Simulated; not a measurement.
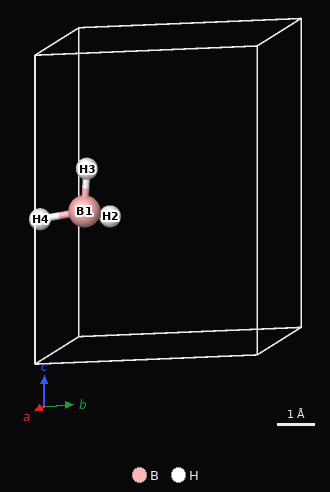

The input geometry (ball-and-stick view of the cell of the calculation, with the vacuum cut short, seen slightly off an axis; atoms are numbered from 1 in the order of the input). Near neighbours in the crystal (not all of them lie inside the picture): B has 3 H at 1.20 to 1.30 Å; H has 1 B at 1.20 to 1.30 Å.

**BH₃: single-point calculation**

BH₃ (molecule in a box, 4 atoms in the cell), computed with DFT PBE+D3(BJ), scalar-relativistic, plane waves, PAW, no spin polarisation.

The structure derives from an entry of the Crystallography Open Database. It belongs to a series of runs on one base structure; here: the molecular layer at its places in the relaxed adsorbed structure. Figures and captions count atoms from 1; the log counts them from 0 in places.

**Output**
```
Engine: dft, x86_64-unknown-linux-gnu
Pseudopotentials: kind: paw
Pseudopotential: B, paw, valence charge 3, recommended cutoff 420 eV (normal), B.paw
Pseudopotential: H, paw, valence charge 1, recommended cutoff 420 eV (normal), H.paw
Functional definition: PBE
  parameter kappa = 0.804
  parameter beta = 0.06672455060314922
  exchange = pbe_x(kappa = kappa, mu = beta*pi^2/3)
  correlation = pbe_c(beta = beta)
Crystal: 4 atoms, lattice volume = 984.432 Å³
Basis set: ecut = 420 eV, 19293 PW (Γ), exchange–correlation on 90×90×384 points (8 copies of the dense FFT grid, shifted against one another)
Bands: 7, of which v1, the nominal top of the filled ones, is band 3 counted from 1 (2 counted from 0)
Symmetry: 1 space group operations
Space group: P1 (ITA 1), of the structure as read, at distance tolerance 9.9e-5 Å
k-points: 5 of 9 (time reversal used)
Non-local potential: B, projectors of the file, l = 0: 2, l = 1: 2, l = 2: 1
Non-local potential: H, projectors of the file, l = 0: 2, l = 1: 1
PAW form: soft (Blöchl's): semilocal exchange-correlation on the pseudo side does not see the compensation charge
PAW one-centre angular grid: B, 110 points (default); XC on 64 Gauss nodes
PAW one-centre angular grid: H, 110 points (default); XC on 64 Gauss nodes
Initial density: superposition of atomic densities (neutral atoms: chi_scale 0, normalization atom), corrected by the library's trained network
Initial wavefunctions: pseudopotential atomic-orbital guess
Functional: x = pbe(κ = 0.804, μ = 0.2195149727645171), c = pbe(β = 0.06672455060314922)
SCF iter   1: F=—  HF=-201.106249 eV  |F-HF|=—  |Δ(HF+E_count)|=         —  Δρ=3.17e-3  dr2=1.44e-1  ethr=1.77e-3  p=-0.038 e·Å  D=-7.06e-3 V/Å  ΔV_dip=0.20 eV  dr2_dipole=2.98e-4  V_vac-E_F(+/−)=5.89/5.69 eV  ⟨swp⟩=7.2  Hψ=371  notcnv=0
efield: sawtooth ramp at fractional position 0.1600 (placed from the atoms, in the widest stretch of the axis that holds none; the zero of the levels goes with the place), width 0.0400; the density the first Hamiltonian is built on has a dipole p = -0.038 e·Å; the dipole correction subtracts the counter field D = -7.06e-3 V/Å, which shifts the + side's vacuum level by +0.20 eV against the − side's; the planar-averaged density in the ramp window peaks in size at 4.7e-7 e/Å³
preconditioner: auto → Resta (q_TF=auto, 1.166 Å⁻¹)  ε∞=1.1  [insulator: Δε(μ)=3.418 eV  Ē_g=8.592 eV  σ=0.050 eV  W_gap=1.00  n_scr=28 (ndim 8)  ℏωp=2.9 eV  f_vac=0.893  D(μ)=0.00/eV (n_scr^D=0)  ε∞_Penn≈1.1  vacuum switching on, ρ_ref=5.4e-3 e/Å³]
SCF iter   2: F=—  HF=-201.100724 eV  |F-HF|=—  |Δ(HF+E_count)|=   5.52e-3  Δρ=1.54e-3  dr2=1.98e-2  ethr=1.77e-3  p=-0.065 e·Å  D=-1.20e-2 V/Å  ΔV_dip=0.33 eV  dr2_dipole=2.20e-7  V_vac-E_F(+/−)=6.12/5.79 eV  ⟨swp⟩=2.4  Hψ=109  notcnv=0
SCF iter   3: F=—  HF=-201.112768 eV  |F-HF|=—  |Δ(HF+E_count)|=   1.20e-2  Δρ=4.64e-4  dr2=2.39e-3  ethr=3.30e-4  p=-0.063 e·Å  D=-1.16e-2 V/Å  ΔV_dip=0.32 eV  dr2_dipole=1.96e-6  V_vac-E_F(+/−)=6.10/5.78 eV  ⟨swp⟩=4.4  Hψ=84  notcnv=0
SCF iter   4: F=—  HF=-201.114816 eV  |F-HF|=—  |Δ(HF+E_count)|=   2.05e-3  Δρ=4.50e-5  dr2=1.92e-5  ethr=3.99e-5  p=-0.065 e·Å  D=-1.20e-2 V/Å  ΔV_dip=0.33 eV  dr2_dipole=1.63e-7  V_vac-E_F(+/−)=6.12/5.79 eV  ⟨swp⟩=3.6  Hψ=74  notcnv=0
SCF iter   5: F=—  HF=-201.114832 eV  |F-HF|=—  |Δ(HF+E_count)|=   1.65e-5  Δρ=1.14e-5  dr2=1.97e-6  ethr=3.20e-7  p=-0.067 e·Å  D=-1.22e-2 V/Å  ΔV_dip=0.34 eV  dr2_dipole=3.93e-8  V_vac-E_F(+/−)=6.13/5.79 eV  ⟨swp⟩=2.0  Hψ=50  notcnv=0
SCF iter   6: F=-201.114832 eV  HF=-201.114832 eV  |F-HF|=3.89e-8  |Δ(HF+E_count)|=   2.92e-7  Δρ=2.78e-6  dr2=8.88e-8  ethr=1.67e-9  p=-0.066 e·Å  D=-1.22e-2 V/Å  ΔV_dip=0.34 eV  dr2_dipole=6.61e-10  V_vac-E_F(+/−)=6.13/5.79 eV  ⟨swp⟩=9.8  Hψ=296  notcnv=0
SCF 1 converged in 6 iterations: F = -201.114832 eV  dr2 = 8.88e-8
  greatest PAW one-centre occupation: 0.532 electrons in one spin orbital (limit 2), on the B atom at site 0 (counted from 0), in its partial waves of l = 0
SCF converged after 6 iterations
Free energy (F): -201.114832 eV
Harris-Foulkes:  -201.114832 eV  (|F-HF|=3.89e-8)
Internal energy: -201.114832 eV  (E = F + TS)
E sigma→0 (E₀):  -201.114832 eV
Fermi energy:    -5.793447 eV
Dipole field:    D = -0.012156 V/Å  (p = -0.066130 e·Å, saw-weighted, corrected)
Work function:   Φ+ = 6.1283 eV   Φ− = 5.7902 eV
Levels:          The Fermi level and band energies are counted from a zero that moves with the ramp; work functions are not
--- Per-component energies (eV) ---
  E_band       = -55.589373
  E_kinetic    = 82.541988
  E_local      = -581.305972  (includes V_loc(G=0)·N_el)
  E_nonlocal   = 16.958002
  E_hartree    = 249.502219
  E_xc         = -55.664986
  E_vxc        = -68.147272  (∫ρ·V_xc dr)
  E_paw        = -80.102211  (= ΣΔE_a)
  E_vpaw       = -4.610003  (= ΣTr[D̂ρ^β])
  E_aug_tail   = -0.003713  (compensation charges beyond the density's cutoff)
  E_efield     = 0.000402  (sawtooth field / dipole correction)
  E_vefield    = -0.024844  (∫n·V_field dr)
  E_ewald      = 166.987564
  E_disp       = -0.028126  (pairwise vdW)
  E_smearing   = -0.000000  (= −TS)
  E_closure    = 0.000000  (closes the sum)
  Σ components = -201.114832   (vs F -201.114832, Δ=0.00e0)
--- Forces (eV/Å), atoms counted from 1 ---
  atom   1  B     -5.05125877    -2.90866689     1.61164383
  atom   2  H      2.08246382     0.52349047    -0.64067614
  atom   3  H      1.47390543     0.85067426    -0.32875924
  atom   4  H      1.49502811     1.53457641    -0.64236532
  max |Σ_I F_I| component: 1.57e-4 eV/Å
--- Band table (eV; the first three rows and the last of 5) ---
  k-point 0: bands = ["-12.3744", "-7.9521", "-7.4402", "-4.0457", "-0.7092", "0.0216", "0.2258"]
  k-point 1: bands = ["-12.3667", "-7.9498", "-7.4858", "-4.0802", "-0.0970", "0.5301", "0.7468"]
  k-point 2: bands = ["-12.3680", "-7.9602", "-7.4513", "-4.1462", "-0.0815", "0.5342", "0.7445"]
  k-point 4: bands = ["-12.3667", "-7.9498", "-7.4858", "-4.0803", "-0.0968", "0.5301", "0.7468"]
```

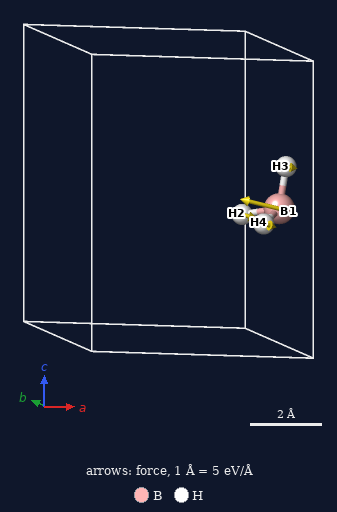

Forces on the atoms as yellow arrows (ball-and-stick view of the cell of the calculation, with the vacuum cut short, seen slightly off an axis; atoms are numbered from 1 in the order of the input). The largest act on B1 (6.05 eV/Å); H2, H4 (2.24 eV/Å). The geometry is not a stationary point of this energy.

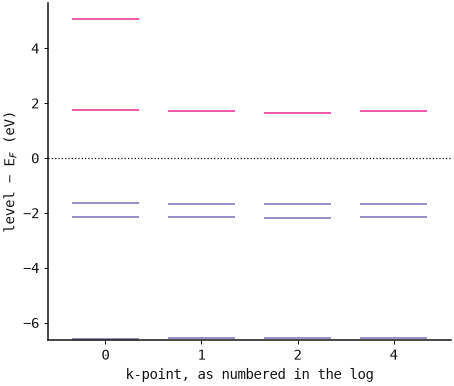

Kohn–Sham levels near the Fermi level (dotted) at the few k-points that the log prints; levels within 0.02 eV of each other stand side by side. Among these points the highest filled and lowest empty levels are 3.29 eV apart, which is the gap on the mesh.

The run was set up as follows.

**Input**
```yaml
crystal:
  lattice:
    - [6.3931260417, 0.0, 0.0]
    - [-3.1965630209, 5.5366095617, 0.0]
    - [0.0, 0.0, 27.811779291]
  atoms:
    - { symbol: B, position: [0.908864461, 1.2044627662, 0.6634397964] }
    - { symbol: H, position: [0.7684400563, 1.2919631563, 0.65389956] }
    - { symbol: H, position: [0.9449122336, 1.2224409032, 0.706157734] }
    - { symbol: H, position: [0.7683953687, 0.9766728718, 0.6538846841] }
basis:
  ecutwfc: 420
kpoints:
  mp_grid: { grid: [3, 3, 1] }
hamiltonian:
  xc: pbe
  dispersion: d3bj
scf:
  occupations: { method: gaussian, width: 0.05 }
output:
  forces: true
  eigenvalues: true
  write_density: true
  volumetric_format: npy
efield:
  axis: 3
  dipole_correction: true
  ramp_width: 0.04
```

Run as:
```bash
dft run input.yaml --threads 4 --pin off --max-ram 10240MiB --backend cpu --events-out ev --progress --plain --runs-dir out
```

**Results in brief**

- outcome: converged
- electrons treated: 6
- free energy: −201.1148 eV
- Fermi energy: −5.793 eV
- gap on the k-point mesh: 3.29 eV
- largest force (length of the vector): 6.048 eV/Å
- hardware: 4 threads of Intel Xeon (Sapphire Rapids), 32 GiB of memory available, shared host
- wall time: 1.9 s (CPU time 6.4 s)
- peak memory: 0.93 GiB
